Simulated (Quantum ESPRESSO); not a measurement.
# Monolayer SrPb2N2: surface electronic structure, part 7 of 10

Wanted: the bands by layer, the work function or ionisation potential, and valence spectra of monolayer SrPb2N2.

Quantum ESPRESSO 7.5; DFT, PBEsol, plane waves, ultrasoft GBRV pseudopotentials, scalar-relativistic (the session's first sound run).

So far. Step 2 (The crystal that the slab is cut from): At this level the gap is 0.32 eV on the k-mesh of the self-consistent run, which can miss the band edges.

## Step 10: With spin–orbit coupling

Level of this step: DFT, PBEsol, plane waves, norm-conserving PseudoDojo pseudopotentials, with spin-orbit coupling (Quantum ESPRESSO).

The bands are solved at chosen points on the fixed potential.

File bands.in:

```
&control
  calculation = 'bands'
  prefix = 'pes'
  outdir = './tmp'
  pseudo_dir = './pp'
  verbosity = 'high'
/
&system
  ibrav = 0
  nat = 5
  ntyp = 3
  ecutwfc = 84.0
  ecutrho = 336.0
  occupations = 'smearing'
  nbnd = 64
  smearing = 'fd'
  degauss = 0.00147
  noncolin = .true.
  lspinorb = .true.
/
&electrons
  conv_thr = 3e-08
  mixing_beta = 0.3
  electron_maxstep = 120
  mixing_mode = 'local-TF'
  diago_full_acc = .true.
/
ATOMIC_SPECIES
Pb 207.2000 Pb.upf
N 14.0070 N.upf
Sr 87.6200 Sr.upf
CELL_PARAMETERS angstrom
 3.504228780 0.000000000 0.000000000
 -1.752114390 3.034751150 0.000000000
 0.000000000 0.000000000 20.807360460
ATOMIC_POSITIONS crystal
Pb 0.333333330 0.666666670 0.638475230
N 0.666666670 0.333333330 0.577171420
Sr 0.000000000 0.000000000 0.500000000
N 0.333333330 0.666666670 0.422828580
Pb 0.666666670 0.333333330 0.361524770
K_POINTS crystal
61
 0.33333333 0.33333333 0.00000000 1
 0.31666667 0.31666667 0.00000000 1
 0.30000000 0.30000000 0.00000000 1
 0.28333333 0.28333333 0.00000000 1
 0.26666667 0.26666667 0.00000000 1
 0.25000000 0.25000000 0.00000000 1
 ! [... 53 more points ...]
 0.34166667 0.31666667 0.00000000 1
 0.33333333 0.33333333 0.00000000 1
```

Run with:

```
OMP_NUM_THREADS=1 mpirun -n 4 pw.x -nk 4 -in bands.in > bands.out
```

The program printed:

```text
[banner, memory and clock lines left out]
Program PWSCF v.7.5 starts

          URL

     Atomic positions and unit cell read from directory:
     ./tmp/pes.save/

     Message from routine setup:
     using ibrav=0 with symmetry is DISCOURAGED, use correct ibrav instead

     G-vector sticks info

     bravais-lattice index     =            0
     lattice parameter (alat)  =       6.6220  a.u.
     unit-cell volume          =    1493.2383 (a.u.)^3
     number of atoms/cell      =            5
     number of atomic types    =            3
     number of electrons       =        48.00
     number of Kohn-Sham states=           64
     kinetic-energy cutoff     =      84.0000  Ry
     charge density cutoff     =     336.0000  Ry
     Exchange-correlation= PBESOL
                           (   1   4  10   8   0   0   0)
     Non magnetic calculation with spin-orbit

     celldm(1)=   6.622033  celldm(2)=   0.000000  celldm(3)=   0.000000
     celldm(4)=   0.000000  celldm(5)=   0.000000  celldm(6)=   0.000000

     crystal axes: (cart. coord. in units of alat)
               a(1) = (   1.000000   0.000000   0.000000 )
               a(2) = (  -0.500000   0.866025   0.000000 )
               a(3) = (   0.000000   0.000000   5.937786 )

     reciprocal axes: (cart. coord. in units 2 pi/alat)
               b(1) = (  1.000000  0.577350 -0.000000 )
               b(2) = (  0.000000  1.154701  0.000000 )
               b(3) = (  0.000000 -0.000000  0.168413 )

     PseudoPot. # 1 for Pb read from file:
     ./pp/Pb.upf
     Pseudo is Norm-conserving + core correction, Zval = 14.0
     Generated using ONCVPSP code by D. R. Hamann
     Using radial grid of 1760 points, 10 beta functions with:
                l(1) =   0
                l(2) =   0
                l(3) =   1
                l(4) =   1
                l(5) =   1
                l(6) =   1
                l(7) =   2
                l(8) =   2
                l(9) =   2
               l(10) =   2

     PseudoPot. # 2 for N  read from file:
     ./pp/N.upf
     Pseudo is Norm-conserving + core correction, Zval =  5.0
     Generated using ONCVPSP code by D. R. Hamann
     Using radial grid of 1070 points,  6 beta functions with:
                l(1) =   0
                l(2) =   0
                l(3) =   1
                l(4) =   1
                l(5) =   1
                l(6) =   1

     PseudoPot. # 3 for Sr read from file:
     ./pp/Sr.upf
     Pseudo is Norm-conserving + core correction, Zval = 10.0
     Generated using ONCVPSP code by D. R. Hamann
     Using radial grid of 1834 points, 10 beta functions with:
                l(1) =   0
                l(2) =   0
                l(3) =   1
                l(4) =   1
                l(5) =   1
                l(6) =   1
                l(7) =   2
                l(8) =   2
                l(9) =   2
               l(10) =   2

     atomic species   valence    mass     pseudopotential
     Pb               14.00   207.20000     Pb( 1.00)
     N                 5.00    14.00700     N ( 1.00)
     Sr               10.00    87.62000     Sr( 1.00)

     12 Sym. Ops., with inversion, found

                                    s                        frac. trans.

      isym =  1     identity

 cryst.   s( 1) = (     1          0          0      )
                  (     0          1          0      )
                  (     0          0          1      )

 cart.    s( 1) = (  1.0000000 -0.0000000  0.0000000 )
                  (  0.0000000  1.0000000  0.0000000 )
                  (  0.0000000  0.0000000  1.0000000 )

      isym =  2     180 deg rotation - cart. axis [1,0,0]

 cryst.   s( 2) = (     1          0          0      )
                  (    -1         -1          0      )
                  (     0          0         -1      )

 cart.    s( 2) = (  1.0000000 -0.0000000  0.0000000 )
                  (  0.0000000 -1.0000000  0.0000000 )
                  (  0.0000000  0.0000000 -1.0000000 )

      isym =  3     120 deg rotation - cryst. axis [0,0,1]

 cryst.   s( 3) = (     0          1          0      )
                  (    -1         -1          0      )
                  (     0          0          1      )

 cart.    s( 3) = ( -0.5000000 -0.8660254  0.0000000 )
                  (  0.8660254 -0.5000000  0.0000000 )
                  (  0.0000000  0.0000000  1.0000000 )

      isym =  4     120 deg rotation - cryst. axis [0,0,-1]

 cryst.   s( 4) = (    -1         -1          0      )
                  (     1          0          0      )
                  (     0          0          1      )

 cart.    s( 4) = ( -0.5000000  0.8660254  0.0000000 )
                  ( -0.8660254 -0.5000000  0.0000000 )
                  (  0.0000000  0.0000000  1.0000000 )

      isym =  5     180 deg rotation - cryst. axis [0,1,0]

 cryst.   s( 5) = (    -1         -1          0      )
[...]
cart.    s( 5) = ( -0.5000000 -0.8660254  0.0000000 )
[...]
isym =  6     180 deg rotation - cryst. axis [1,1,0]

 cryst.   s( 6) = (     0          1          0      )
[...]
cart.    s( 6) = ( -0.5000000  0.8660254  0.0000000 )
[...]
isym =  7     inversion

 cryst.   s( 7) = (    -1          0          0      )
[...]
cart.    s( 7) = ( -1.0000000  0.0000000  0.0000000 )
[...]
isym =  8     inv. 180 deg rotation - cart. axis [1,0,0]

 cryst.   s( 8) = (    -1          0          0      )
[...]
cart.    s( 8) = ( -1.0000000  0.0000000  0.0000000 )
[...]
isym =  9     inv. 120 deg rotation - cryst. axis [0,0,1]

 cryst.   s( 9) = (     0         -1          0      )
[...]
cart.    s( 9) = (  0.5000000  0.8660254  0.0000000 )
[...]
isym = 10     inv. 120 deg rotation - cryst. axis [0,0,-1]

 cryst.   s(10) = (     1          1          0      )
[...]
cart.    s(10) = (  0.5000000 -0.8660254  0.0000000 )
[...]
isym = 11     inv. 180 deg rotation - cryst. axis [0,1,0]

 cryst.   s(11) = (     1          1          0      )
                  (     0         -1          0      )
                  (     0          0          1      )

 cart.    s(11) = (  0.5000000  0.8660254  0.0000000 )
                  (  0.8660254 -0.5000000  0.0000000 )
                  (  0.0000000  0.0000000  1.0000000 )

      isym = 12     inv. 180 deg rotation - cryst. axis [1,1,0]

 cryst.   s(12) = (     0         -1          0      )
                  (    -1          0          0      )
                  (     0          0          1      )

[...]
2        N      tau(   2) = (  0.6666667  0.3333333  0.5771714  )
         3        Sr     tau(   3) = (  0.0000000  0.0000000  0.5000000  )
         4        N      tau(   4) = (  0.3333333  0.6666667  0.4228286  )
         5        Pb     tau(   5) = (  0.6666667  0.3333333  0.3615248  )

     number of k points=    61  Fermi-Dirac smearing, width (Ry)=  0.0015
                       cart. coord. in units 2pi/alat
        k(    1) = (   0.3333333   0.5773503   0.0000000), wk =   0.0163934
        k(    2) = (   0.3166667   0.5484828   0.0000000), wk =   0.0163934
        k(    3) = (   0.3000000   0.5196152   0.0000000), wk =   0.0163934
        k(    4) = (   0.2833333   0.4907477   0.0000000), wk =   0.0163934
        k(    5) = (   0.2666667   0.4618802   0.0000000), wk =   0.0163934
        k(    6) = (   0.2500000   0.4330127   0.0000000), wk =   0.0163934
        k(    7) = (   0.2333333   0.4041452   0.0000000), wk =   0.0163934
        k(    8) = (   0.2166667   0.3752777   0.0000000), wk =   0.0163934
        k(    9) = (   0.2000000   0.3464102   0.0000000), wk =   0.0163934
        k(   10) = (   0.1833333   0.3175426   0.0000000), wk =   0.0163934
        k(   11) = (   0.1666667   0.2886751   0.0000000), wk =   0.0163934
        k(   12) = (   0.1500000   0.2598076   0.0000000), wk =   0.0163934
        k(   13) = (   0.1333333   0.2309401   0.0000000), wk =   0.0163934
        k(   14) = (   0.1166667   0.2020726   0.0000000), wk =   0.0163934
        k(   15) = (   0.1000000   0.1732051   0.0000000), wk =   0.0163934
        k(   16) = (   0.0833333   0.1443376   0.0000000), wk =   0.0163934
[...]
cryst. coord.
[...]
k(   54) = (   0.3916667   0.2166667   0.0000000), wk =   0.0163934
        k(   55) = (   0.3833333   0.2333333   0.0000000), wk =   0.0163934
        k(   56) = (   0.3750000   0.2500000   0.0000000), wk =   0.0163934
        k(   57) = (   0.3666667   0.2666667   0.0000000), wk =   0.0163934
        k(   58) = (   0.3583333   0.2833333   0.0000000), wk =   0.0163934
        k(   59) = (   0.3500000   0.3000000   0.0000000), wk =   0.0163934
        k(   60) = (   0.3416667   0.3166667   0.0000000), wk =   0.0163934
        k(   61) = (   0.3333333   0.3333333   0.0000000), wk =   0.0163934

     Dense  grid:   155539 G-vectors     FFT dimensions: (  40,  40, 240)

     Dynamical RAM for                 wfc:      37.92 MB

     Dynamical RAM for     wfc (w. buffer):      37.92 MB

     Dynamical RAM for           str. fact:       7.12 MB

     Dynamical RAM for           local pot:       0.00 MB

     Dynamical RAM for          nlocal pot:      38.51 MB

     Dynamical RAM for                qrad:      11.56 MB

     Dynamical RAM for          rho,v,vnew:      63.64 MB

     Dynamical RAM for           G-vectors:      10.09 MB

     Dynamical RAM for          h,s,v(r/c):       0.75 MB

     Dynamical RAM for          <psi|beta>:       0.25 MB

     Dynamical RAM for                 psi:      75.83 MB

     Dynamical RAM for                hpsi:      75.83 MB

     Dynamical RAM for      wfcinit/wfcrot:      56.97 MB

     The potential is recalculated from file :
     ./tmp/pes.save/charge-density

     Starting wfcs are   62 randomized atomic wfcs +    2 random wfcs

     Band Structure Calculation
     Davidson diagonalization with overlap

     Computing kpt #:     1  of    16 on this pool

     Computing kpt #:     2  of    16 on this pool

     Computing kpt #:     3  of    16 on this pool

     Computing kpt #:     4  of    16 on this pool

     Computing kpt #:     5  of    16 on this pool

     Computing kpt #:     6  of    16 on this pool

     Computing kpt #:     7  of    16 on this pool

     Computing kpt #:     8  of    16 on this pool

     Computing kpt #:     9  of    16 on this pool

     Computing kpt #:    10  of    16 on this pool

     Computing kpt #:    11  of    16 on this pool

     Computing kpt #:    12  of    16 on this pool

     Computing kpt #:    13  of    16 on this pool

     Computing kpt #:    14  of    16 on this pool

     Computing kpt #:    15  of    16 on this pool

     Computing kpt #:    16  of    16 on this pool

     ethr =  6.25E-11,  avg # of iterations = 55.9

     End of band structure calculation

          k = 0.3333 0.5774 0.0000 ( 19410 PWs)   bands (ev):

   -31.1929 -31.1929 -15.4482 -15.4482 -15.3978 -15.3978 -15.3068 -15.3068
   -15.2979 -15.2979 -14.6022 -14.6022 -13.7750 -13.7750 -13.2858 -13.2858
   -13.0077 -13.0077 -12.9829 -12.9829 -12.7450 -12.7450 -12.7147 -12.7147
   -12.6798 -12.6798 -12.6646 -12.6646  -9.6205  -9.6205  -9.5742  -9.5742
    -5.0875  -5.0875  -5.0762  -5.0762  -1.7062  -1.7062  -0.8979  -0.8979
    -0.3964  -0.3964  -0.0938  -0.0938   1.0579   1.0579   1.0866   1.0866
     4.3146   4.3146   4.8852   4.8852   5.2136   5.2136   5.9109   5.9109
     7.1649   7.1649   7.2035   7.2035   8.1968   8.1968   8.2435   8.2435

          k = 0.3167 0.5485 0.0000 ( 19388 PWs)   bands (ev):

   -31.1935 -31.1935 -15.4481 -15.4481 -15.3975 -15.3975 -15.3072 -15.3072
   -15.2983 -15.2983 -14.6043 -14.6043 -13.7684 -13.7684 -13.2874 -13.2874
   -13.0079 -13.0079 -12.9804 -12.9804 -12.7460 -12.7460 -12.7162 -12.7162
   -12.6792 -12.6792 -12.6623 -12.6623  -9.6558  -9.6558  -9.5570  -9.5570
    -5.1020  -5.1020  -5.0624  -5.0624  -1.6793  -1.6793  -0.9120  -0.9120
    -0.3952  -0.3952  -0.0766  -0.0766   1.0289   1.0289   1.1138   1.1138
     4.3203   4.3203   4.8189   4.8189   5.2970   5.2970   5.9461   5.9461
     7.0265   7.0265   7.2811   7.2811   8.1526   8.1526   8.2362   8.2362

          k = 0.3000 0.5196 0.0000 ( 19408 PWs)   bands (ev):

[...]
k = 0.2833 0.4907 0.0000 ( 19396 PWs)   bands (ev):

[...]
k = 0.2667 0.4619 0.0000 ( 19394 PWs)   bands (ev):

[...]
k = 0.2500 0.4330 0.0000 ( 19400 PWs)   bands (ev):

[...]
k = 0.2333 0.4041 0.0000 ( 19418 PWs)   bands (ev):

[...]
k = 0.2167 0.3753 0.0000 ( 19412 PWs)   bands (ev):

[...]
k = 0.2000 0.3464 0.0000 ( 19416 PWs)   bands (ev):

[...]
k = 0.1833 0.3175 0.0000 ( 19430 PWs)   bands (ev):

[...]
k = 0.1667 0.2887 0.0000 ( 19445 PWs)   bands (ev):

[...]
k = 0.1500 0.2598 0.0000 ( 19411 PWs)   bands (ev):

[...]
k = 0.1333 0.2309 0.0000 ( 19405 PWs)   bands (ev):

[...]
k = 0.1167 0.2021 0.0000 ( 19419 PWs)   bands (ev):

[...]
k = 0.1000 0.1732 0.0000 ( 19421 PWs)   bands (ev):

[...]
k = 0.0833 0.1443 0.0000 ( 19423 PWs)   bands (ev):

[...]
k = 0.4250 0.4186 0.0000 ( 19384 PWs)   bands (ev):

[...]
k = 0.4167 0.4330 0.0000 ( 19362 PWs)   bands (ev):

[...]
k = 0.4083 0.4474 0.0000 ( 19382 PWs)   bands (ev):

[...]
k = 0.4000 0.4619 0.0000 ( 19398 PWs)   bands (ev):

[...]
k = 0.3917 0.4763 0.0000 ( 19406 PWs)   bands (ev):

[...]
k = 0.3833 0.4907 0.0000 ( 19390 PWs)   bands (ev):

[...]
k = 0.3750 0.5052 0.0000 ( 19394 PWs)   bands (ev):

[...]
-15.2995 -15.2995 -14.6205 -14.6205 -13.7332 -13.7332 -13.2900 -13.2900
   -13.0112 -13.0112 -12.9687 -12.9687 -12.7559 -12.7559 -12.7197 -12.7197
   -12.6717 -12.6717 -12.6519 -12.6519  -9.7670  -9.7670  -9.5169  -9.5169
    -5.0986  -5.0986  -5.0888  -5.0888  -1.5605  -1.5605  -0.9260  -0.9260
    -0.4702  -0.4702   0.0471   0.0471   1.0452   1.0452   1.0845   1.0845
     4.2881   4.2881   4.5903   4.5903   5.6067   5.6067   6.1516   6.1516
     6.6267   6.6267   7.3901   7.3901   8.0270   8.0270   8.4787   8.4787

          k = 0.3667 0.5196 0.0000 ( 19386 PWs)   bands (ev):

   -31.1948 -31.1948 -15.4481 -15.4481 -15.3968 -15.3968 -15.3090 -15.3090
[... further rows ...]
```

Elapsed: 14 min, on 4 MPI ranks of Arm Neoverse V1, shared host.

Numbers from this step:

```
gap on the path              : 1.552 eV
least direct gap on the path : 1.576 eV
valence top on path          : -2.00e-4 eV
```

The electronic bands at the labelled points (eV, zero at the valence-band maximum; v1 is the highest filled band, c1 the lowest empty one):

```csv
point,v4,v3,v2,v1,c1,c2,c3,c4
K,-0.70,-0.70,-0.67,-0.67,2.56,2.56,3.13,3.13
Γ,-0.32,-0.32,-0.02,-0.02,1.55,1.55,2.18,2.18
M,-1.18,-1.18,-0.28,-0.28,1.87,1.87,2.17,2.17
K,-0.70,-0.70,-0.67,-0.67,2.56,2.56,3.13,3.13
```

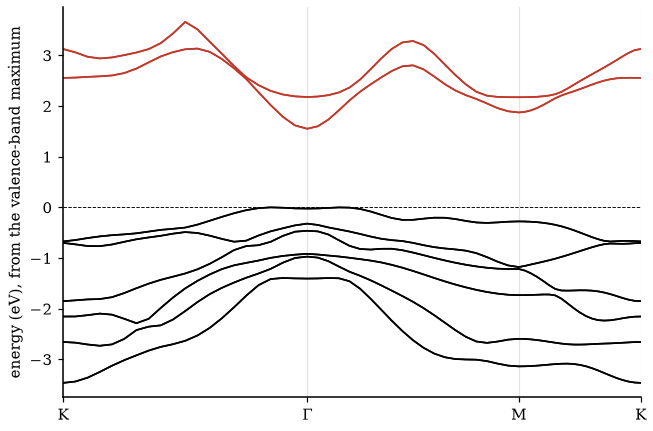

Electronic bands along the path; lines of filled and empty bands in two colours.

The path shows an indirect gap of 1.55 eV (valence top between K and Γ, conduction bottom at Γ). The least direct gap is 1.58 eV.

(Continued in part 8 of 10.)

[Logs are printed without paths, hosts, clocks, repeated set-up lines and the standing remarks that a program may print on its own settings, such as how far it seeks lower states.]

[Hosts, paths, dates, database ids (printed as entryN), source tags and the programs' standing remarks are cut or masked in the printed files.]

[Maps of the electrostatic potential energy from the unnamed code leave out the sawtooth potential of an applied field or a dipole correction, so their vacuum need not be flat; work functions include it.]
